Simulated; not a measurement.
# S on Cu (Copper) (100)

Aim: for Cu (Copper), prepare the clean (100) slab, then compare the adsorption sites of S.

Method: DFT PBE+D3(BJ), scalar-relativistic, plane waves, PAW.

1 further run of the same task is left out (set aside as unsound or not needed).

## Step 1: Starting point

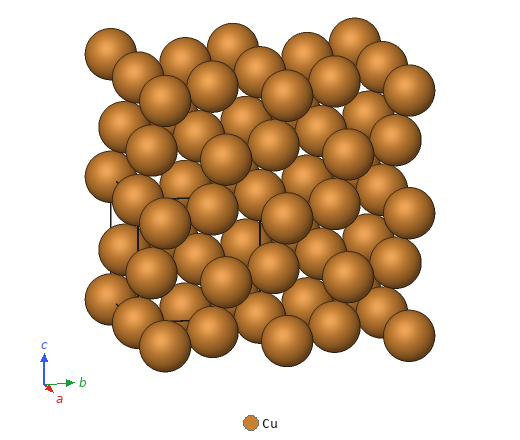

Start, viewed slightly off an axis; copper orange. 2×2×2 cells are drawn. Atoms on the faces are drawn again on the opposite ones. The cell drawn here is the conventional one.

Structure file:

```
Cu
1.0
     0.00000    1.78169    1.78169
     1.78169    0.00000    1.78169
     1.78169    1.78169    0.00000
Cu
1
Direct
  0.00000 0.00000 0.00000
```

This cell was relaxed beforehand with the same method: volume 11.31 Å³/atom, gap on the mesh none (metal).

## Step 2: Cutting the slab

Planes are indexed in the bulk's conventional cell (Fm-3m (No. 225)), a = 3.563 Å, b = 3.563 Å, c = 3.563 Å, α = 90.00°, β = 90.00°, γ = 90.00°.

A (100) slab, 7.1 Å thick as cut, with 17 Å of vacuum, in a 2×2 surface cell; its outer planes are Cu (top) and Cu (bottom).

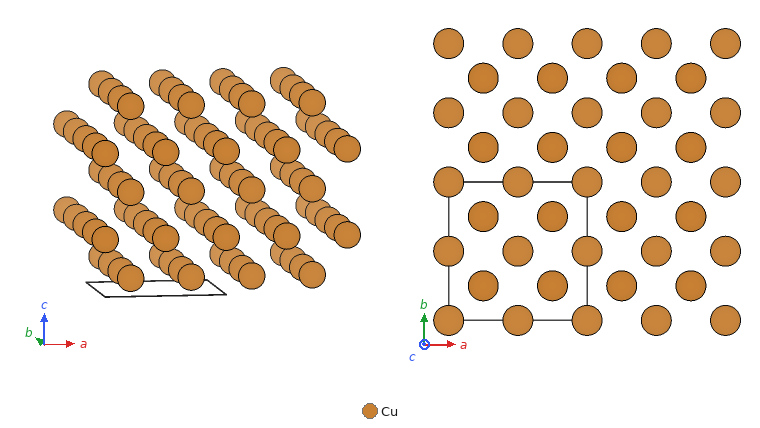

The slab as cut, seen from the side (left, normal up) and from above (right); copper orange. 2×2 surface cells are drawn, with atoms on the cell's edges repeated; the outline under the slab is one cell, and the vacuum is left out.

## Step 3: The clean surface, relaxed

File input.yaml:

```yaml
crystal:
  lattice:
    - [5.0393684011, 0.0, 0.0]
    - [0.0, 5.0393684011, 0.0]
    - [0.0, 0.0, 24.1267431386]
  atoms:
    - { symbol: Cu, position: [0.25, 0.25, 0.3523061505] }
    - { symbol: Cu, position: [0.25, 0.75, 0.3523061505] }
    - { symbol: Cu, position: [0.75, 0.25, 0.3523061505] }
    - { symbol: Cu, position: [0.75, 0.75, 0.3523061505] }
    - { symbol: Cu, position: [0.5, 0.5, 0.4261530753] }
    - { symbol: Cu, position: [0.5, 0.0, 0.4261530753] }
    - { symbol: Cu, position: [0.0, 0.5, 0.4261530753] }
    - { symbol: Cu, position: [0.0, 0.0, 0.4261530753] }
    - { symbol: Cu, position: [0.75, 0.75, 0.5] }
    - { symbol: Cu, position: [0.75, 0.25, 0.5] }
    - { symbol: Cu, position: [0.25, 0.75, 0.5] }
    - { symbol: Cu, position: [0.25, 0.25, 0.5] }
    - { symbol: Cu, position: [0.0, 0.0, 0.5738469247] }
    - { symbol: Cu, position: [0.0, 0.5, 0.5738469247] }
    - { symbol: Cu, position: [0.5, 0.0, 0.5738469247] }
    - { symbol: Cu, position: [0.5, 0.5, 0.5738469247] }
    - { symbol: Cu, position: [0.25, 0.25, 0.6476938495] }
    - { symbol: Cu, position: [0.25, 0.75, 0.6476938495] }
    - { symbol: Cu, position: [0.75, 0.25, 0.6476938495] }
    - { symbol: Cu, position: [0.75, 0.75, 0.6476938495] }
basis:
  ecutwfc: 420
kpoints:
  mp_grid: { grid: [6, 6, 1] }
hamiltonian:
  xc: pbe
  dispersion: d3bj
scf:
  occupations: { method: gaussian, width: 0.1 }
output:
  forces: true
  eigenvalues: true
  write_density: true
  write_potential: true
  elf: true
  volumetric_format: npy
relax:
  adjacent_minimum: "off"
  f_tol: 0.03
  max_steps: 70
  constraints: [{ sites: [0, 1, 2, 3, 4, 5, 6, 7] }]
efield:
  axis: 3
  dipole_correction: true
```

Started as:

```console
> dft run input.yaml --threads 4 --pin off --max-ram 10240MiB --backend cpu --events-out ev --progress --plain --runs-dir out
```

Output:

```text
Warning: RAYON_NUM_THREADS=4 ignored (pool sized by the plan → 4); use --threads N
Engine: dft, x86_64-unknown-linux-gnu
Pseudopotentials: kind: paw
Pseudopotential: Cu, paw, valence charge 19, recommended cutoff 420 eV (normal), Cu.paw
Functional definition: PBE
  parameter kappa = 0.804
  parameter beta = 0.06672455060314922
  exchange = pbe_x(kappa = kappa, mu = beta*pi^2/3)
  correlation = pbe_c(beta = beta)
Crystal: 20 atoms, lattice volume = 612.704 Å³
Basis set: ecut = 420 eV, 12005 PW (Γ), exchange–correlation on 72×72×324 points (8 copies of the dense FFT grid, shifted against one another)
Bands: 228, of which v1, the nominal top of the filled ones, is band 190 counted from 1 (189 counted from 0)
Symmetry: 32 space group operations
k-points: 10 of 36
Non-local potential: Cu, projectors of the file, l = 0: 3, l = 1: 2, l = 2: 3, l = 3: 1
PAW form: soft (Blöchl's): semilocal exchange-correlation on the pseudo side does not see the compensation charge
PAW one-centre angular grid: Cu, 590 points (default); XC on 64 Gauss nodes
Initial density: superposition of atomic densities (neutral atoms: chi_scale 0, normalization atom), corrected by the library's trained network
Initial wavefunctions: pseudopotential atomic-orbital guess
Functional: x = pbe(κ = 0.804, μ = 0.2195149727645171), c = pbe(β = 0.06672455060314922)
SCF iter   1: F=—  HF=-132507.699920 eV  |F-HF|=—  |Δ(HF+E_count)|=         —  Δρ=2.99e-3  dr2=1.13e-1  ethr=1.77e-3  p=0.000 e·Å  D=4.68e-13 V/Å  ΔV_dip=-0.00 eV  dr2_dipole=8.72e-10  V_vac-E_F(+/−)=4.42/4.43 eV  ⟨swp⟩=6.6  Hψ=9236  notcnv=0  defer=139
efield: sawtooth ramp at fractional position 0.9500 (placed from the atoms, in the widest stretch of the axis that holds none; the zero of the levels goes with the place), width 0.1000; the density the first Hamiltonian is built on has a dipole p = 0.000 e·Å; the dipole correction subtracts the counter field D = 4.68e-13 V/Å, which shifts the + side's vacuum level by -0.00 eV against the − side's; the planar-averaged density in the ramp window peaks in size at 6.8e-5 e/Å³
preconditioner: auto → LDOS  [metal: Δε(μ)=0.061 eV  Ē_g=8.334 eV  σ=0.100 eV  W_gap=0.33  n_scr=150 (ndim 8)  ℏωp=22.3 eV  f_vac=0.584  D(μ)=5.31/eV (n_scr^D=12)  β→1.0]
SCF iter   2: F=—  HF=-132507.720179 eV  |F-HF|=—  |Δ(HF+E_count)|=   2.03e-2  Δρ=3.87e-3  dr2=8.21e-2  ethr=2.98e-5  p=0.000 e·Å  D=1.31e-5 V/Å  ΔV_dip=-0.00 eV  dr2_dipole=2.56e-10  V_vac-E_F(+/−)=4.58/4.58 eV  ⟨swp⟩=2.2  Hψ=4389  notcnv=0  defer=256
SCF iter   3: F=—  HF=-132507.709635 eV  |F-HF|=—  |Δ(HF+E_count)|=   1.05e-2  Δρ=1.02e-3  dr2=4.40e-3  ethr=2.16e-5  p=0.000 e·Å  D=5.89e-7 V/Å  ΔV_dip=-0.00 eV  dr2_dipole=2.95e-11  V_vac-E_F(+/−)=4.54/4.54 eV  ⟨swp⟩=2.0  Hψ=3030  notcnv=0  defer=256
SCF iter   4: F=—  HF=-132507.709393 eV  |F-HF|=—  |Δ(HF+E_count)|=   2.42e-4  Δρ=2.81e-4  dr2=5.61e-4  ethr=1.16e-6  p=0.000 e·Å  D=2.74e-6 V/Å  ΔV_dip=-0.00 eV  dr2_dipole=2.38e-9  V_vac-E_F(+/−)=4.53/4.53 eV  ⟨swp⟩=3.0  Hψ=4000  notcnv=0  defer=256
SCF iter   5: F=—  HF=-132507.709428 eV  |F-HF|=—  |Δ(HF+E_count)|=   3.52e-5  Δρ=2.05e-4  dr2=1.82e-4  ethr=1.48e-7  p=-0.000 e·Å  D=-5.63e-7 V/Å  ΔV_dip=0.00 eV  dr2_dipole=7.16e-11  V_vac-E_F(+/−)=4.54/4.54 eV  ⟨swp⟩=2.1  Hψ=3135  notcnv=0  defer=256
SCF iter   6: F=—  HF=-132507.709423 eV  |F-HF|=—  |Δ(HF+E_count)|=   5.43e-6  Δρ=7.90e-5  dr2=2.51e-5  ethr=4.79e-8  p=0.000 e·Å  D=4.19e-7 V/Å  ΔV_dip=-0.00 eV  dr2_dipole=3.47e-10  V_vac-E_F(+/−)=4.54/4.54 eV  ⟨swp⟩=2.0  Hψ=3064  notcnv=0  defer=256
SCF iter   7: F=-132507.709433 eV  HF=-132507.709431 eV  |F-HF|=1.72e-6  |Δ(HF+E_count)|=   7.96e-6  Δρ=2.27e-5  dr2=2.07e-6  ethr=5.92e-9  p=0.000 e·Å  D=8.77e-8 V/Å  ΔV_dip=-0.00 eV  dr2_dipole=4.81e-12  V_vac-E_F(+/−)=4.54/4.54 eV  ⟨swp⟩=28.0  Hψ=26657  notcnv=0
SCF 1 converged in 7 iterations: F = -132507.709433 eV  dr2 = 2.07e-6
relax step   1: F+E_penalty+E_count = -132507.70943272 eV  Δ(F+E_penalty+E_count) = +0.000e0 eV  max|allowed force component| = 1.480e-1 eV/Å  Δτ_max = 0.0000 Å  (7 SCF iters, dr2 threshold 2.25e-5 eV, accepted)
[... 13 lines left out ...]
relax step   2: F+E_penalty+E_count = -132507.71484038 eV  Δ(F+E_penalty+E_count) = -5.408e-3 eV  max|allowed force component| = 9.300e-2 eV/Å  Δτ_max = 0.0152 Å  (7 SCF iters, dr2 threshold 1.37e-6 eV, accepted)
[... 14 lines left out ...]
relax step   3: F+E_penalty+E_count = -132507.71814458 eV  Δ(F+E_penalty+E_count) = -3.304e-3 eV  max|allowed force component| = 1.044e-3 eV/Å  Δτ_max = 0.0233 Å  (10 SCF iters, accepted)
SCF converged after 10 iterations
Free energy (F): -132507.718145 eV
Harris-Foulkes:  -132507.718145 eV  (|F-HF|=1.54e-9)
Internal energy: -132507.690692 eV  (E = F + TS)
E sigma→0 (E₀):  -132507.704418 eV
Entropy (-TS):   -0.027452 eV (-1.373 meV/atom)
Fermi energy:    3.723822 eV
Dipole field:    D = 0.000145 V/Å  (p = 0.000489 e·Å, saw-weighted, corrected)
Work function:   Φ+ = 4.5310 eV   Φ− = 4.5344 eV
Levels:          The Fermi level and band energies are counted from a zero that moves with the ramp; work functions are not
--- Per-component energies (eV) ---
  E_band       = -12109.362491
  E_kinetic    = 6001.512736
  E_local      = -912680.529509  (includes V_loc(G=0)·N_el)
  E_nonlocal   = 7818.339098
  E_hartree    = 449063.161762
  E_xc         = -1784.787026
  E_vxc        = -2302.511975  (∫ρ·V_xc dr)
  E_paw        = -33276.911345  (= ΣΔE_a)
  E_vpaw       = -9072.506323  (= ΣTr[D̂ρ^β])
  E_aug_tail   = 0.005213  (compensation charges beyond the density's cutoff)
  E_efield     = 0.000000  (sawtooth field / dipole correction)
  E_vefield    = -0.000901  (∫n·V_field dr)
  E_ewald      = 352360.607924
  E_disp       = -9.089547  (pairwise vdW)
  E_smearing   = -0.027452  (= −TS)
  E_closure    = 0.000000  (closes the sum)
  Σ components = -132507.718145   (vs F -132507.718145, Δ=0.00e0)
--- Forces (eV/Å), atoms counted from 1 ---
  atom   1  Cu     0.00000000     0.00000000     0.06012838
  atom   2  Cu    -0.00000000     0.00000000     0.06012838
  atom   3  Cu    -0.00000000    -0.00000000     0.06012838
  atom   4  Cu    -0.00000000     0.00000000     0.06012838
  atom   5  Cu    -0.00000000     0.00000000    -0.06085353
  atom   6  Cu     0.00000000    -0.00000000    -0.06085353
  atom   7  Cu    -0.00000000    -0.00000000    -0.06085353
  atom   8  Cu    -0.00000000    -0.00000000    -0.06085353
  atom   9  Cu    -0.00000000     0.00000000    -0.00037107
  atom  10  Cu    -0.00000000     0.00000000    -0.00037107
  atom  11  Cu    -0.00000000     0.00000000    -0.00037107
  atom  12  Cu     0.00000000     0.00000000    -0.00037107
  atom  13  Cu     0.00000000     0.00000000     0.00104376
  atom  14  Cu     0.00000000     0.00000000     0.00104376
  atom  15  Cu     0.00000000     0.00000000     0.00104376
  atom  16  Cu     0.00000000    -0.00000000     0.00104376
  atom  17  Cu     0.00000000     0.00000000     0.00005064
  atom  18  Cu    -0.00000000     0.00000000     0.00005064
  atom  19  Cu    -0.00000000     0.00000000     0.00005064
  atom  20  Cu    -0.00000000     0.00000000     0.00005064
  max |Σ_I F_I| component: 7.26e-6 eV/Å
--- Band table (eV; the first three rows and the last of 10) ---
  k-point 0: bands = ["-108.9656", "-108.9593", "-108.9593", "-108.9573", "-108.9538", "-108.9510", "-108.9510", "-108.9455", "-108.9131", "-108.9086", "-108.9086", "-108.9030", "-108.4820", "-108.4764", "-108.4764", "-108.4721", "-108.4708", "-108.4665", "-108.4665", "-108.4609", "-66.3786", "-66.3786", "-66.3701", "-66.3701", "-66.3648", "-66.3648", "-66.3577", "-66.3577", "-66.3572", "-66.3572", "-66.3567", "-66.3330", "-66.3268", "-66.3268", "-66.3239", "-66.3152", "-66.3052", "-66.3052", "-66.3020", "-66.3020", "-66.2966", "-66.2966", "-66.2960", "-66.2960", "-66.2886", "-66.2886", "-66.2885", "-66.2885", "-66.2720", "-66.2664", "-66.2664", "-66.2611", "-66.2466", "-66.2466", "-66.2463", "-66.2463", "-65.9119", "-65.9119", "-65.9064", "-65.9064", "-65.9022", "-65.9022", "-65.8966", "-65.8966", "-65.8461", "-65.8461", "-65.8413", "-65.8413", "-65.8364", "-65.8364", "-65.8315", "-65.8315", "-65.8269", "-65.8216", "-65.8216", "-65.8172", "-65.8169", "-65.8116", "-65.8116", "-65.8070", "-5.5409", "-4.3753", "-2.6742", "-1.4528", "-1.4528", "-1.4305", "-1.4305", "-1.3773", "-1.2566", "-1.2355", "-1.2355", "-1.2125", "-1.1121", "-0.8390", "-0.7644", "-0.7644", "-0.7526", "-0.7262", "-0.7262", "-0.5669", "-0.5669", "-0.4195", "-0.3702", "-0.2855", "-0.2855", "-0.1832", "0.0756", "0.3308", "0.3308", "0.3432", "0.3432", "0.4093", "0.4093", "0.4601", "0.4601", "0.4731", "0.5124", "0.5124", "0.6019", "0.6872", "0.6872", "0.7030", "0.7030", "0.7332", "0.7332", "0.7503", "0.7503", "0.8309", "0.8309", "0.9333", "0.9333", "0.9723", "0.9723", "1.0830", "1.0830", "1.0949", "1.0949", "1.1395", "1.1395", "1.1458", "1.3219", "1.3405", "1.3405", "1.4317", "1.4317", "1.4956", "1.5662", "1.6250", "1.6250", "1.6518", "1.6935", "1.6935", "1.7045", "1.7139", "1.7280", "1.7280", "1.7447", "1.9226", "1.9226", "1.9501", "1.9890", "2.0361", "2.0361", "2.0375", "2.0816", "2.0816", "2.0916", "2.0916", "2.1146", "2.1146", "2.1279", "2.1279", "2.1499", "2.1911", "2.1911", "2.2288", "2.2369", "2.2519", "2.2635", "2.2651", "2.2651", "2.2822", "2.6584", "2.6682", "3.0986", "3.0986", "3.3323", "3.3323", "3.5340", "3.5340", "3.5440", "3.6757", "3.6757", "3.6841", "3.6841", "4.8016", "5.9613", "5.9613", "6.9973", "6.9973", "7.3462", "7.3462", "7.6813", "7.6813", "7.9757", "8.2702", "8.8178", "8.8178", "8.9728", "9.6580", "9.6580", "9.9419", "9.9419", "10.2194", "11.0621", "11.0621", "11.1470", "11.3241", "11.3487", "11.8069", "12.0638", "12.1185", "12.1185", "12.4606", "12.4606", "12.5086", "12.5086", "12.8586"]
[... 3 lines left out ...]
--- Relaxed structure (3 steps of the walk, 3 accepted, 0 SCFs on fresh bases) ---
  F+E_penalty+E_count = -132507.71814458 eV   max|allowed force component| = 1.044e-3 eV/Å
  atoms:
    - { symbol: Cu, position: [0.25, 0.25, 0.3523061505] }
    - { symbol: Cu, position: [0.25, 0.7500000000000001, 0.3523061505] }
    - { symbol: Cu, position: [0.7500000000000001, 0.25, 0.3523061505] }
    - { symbol: Cu, position: [0.7500000000000001, 0.7500000000000001, 0.3523061505] }
    - { symbol: Cu, position: [0.5, 0.5, 0.4261530753] }
    - { symbol: Cu, position: [0.5, 0.0, 0.4261530753] }
    - { symbol: Cu, position: [0.0, 0.5, 0.4261530753] }
    - { symbol: Cu, position: [0.0, 0.0, 0.4261530753] }
    - { symbol: Cu, position: [0.7500000000000001, 0.7500000000000001, 0.500783346325429] }
    - { symbol: Cu, position: [0.7500000000000001, 0.25, 0.500783346325429] }
    - { symbol: Cu, position: [0.25, 0.7500000000000001, 0.500783346325429] }
    - { symbol: Cu, position: [0.25, 0.25, 0.500783346325429] }
    - { symbol: Cu, position: [-3.363156285003534e-33, -1.3758366620469004e-33, 0.5754421923611052] }
    - { symbol: Cu, position: [-6.114829609097335e-34, 0.5, 0.5754421923611052] }
    - { symbol: Cu, position: [0.5, 4.586122206823001e-34, 0.5754421923611052] }
    - { symbol: Cu, position: [0.5, 0.5, 0.5754421923611052] }
    - { symbol: Cu, position: [0.25, 0.25, 0.6487140609351072] }
    - { symbol: Cu, position: [0.25, 0.7500000000000001, 0.6487140609351072] }
    - { symbol: Cu, position: [0.7500000000000001, 0.25, 0.6487140609351072] }
    - { symbol: Cu, position: [0.7500000000000001, 0.7500000000000001, 0.6487140609351072] }
```

Run time: 2.9 min. Hardware: 4 threads of Intel Xeon at 2.70GHz, shared host; peak memory 3.1 GiB.

The steps of the relaxation:

| step | E - E(step 1) (eV/cell) | largest force component (eV/Å) |
| --- | --- | --- |
| 1 | 0.0000 | 0.1480 |
| 2 | -0.0054 | 0.0930 |
| 3 | -0.0087 | 0.0010 |

Step 1 is the start.

A dipole layer in the vacuum cancels the field that periodic copies would set up if the slab's two faces differ.

Atoms 1, 2, 3, 4, 5, 6, 7, 8 (counted from 1; the input counts from 0) are held at their places.

From the log: work function 4.53 eV.

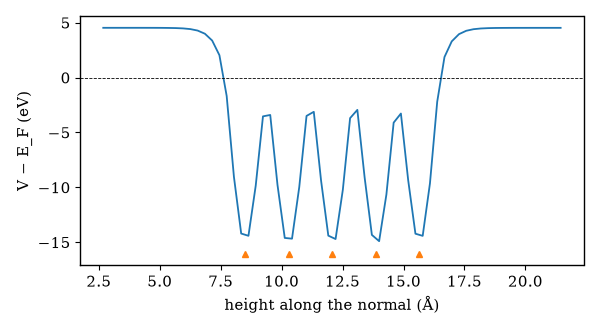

Plane-averaged electrostatic potential energy of an electron across the slab, counted from the Fermi level; triangles mark the atomic planes. The flat parts are the vacuum levels.

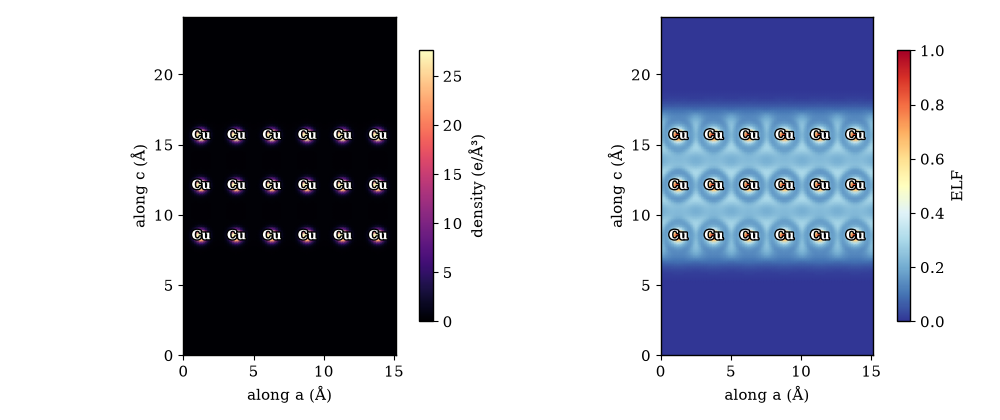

Density (left) and ELF (right) in a lattice plane of the grid's cell (edges 5.04 and 24.13 Å, at 0.250 of the third edge), which holds Cu. Only atoms in the plane are labelled; the density scale stops at 27.60 e/Å³. Both are smooth fields of the valence electrons: close to the nuclei they are not physical.

(Part 1 of 4 ends here.)
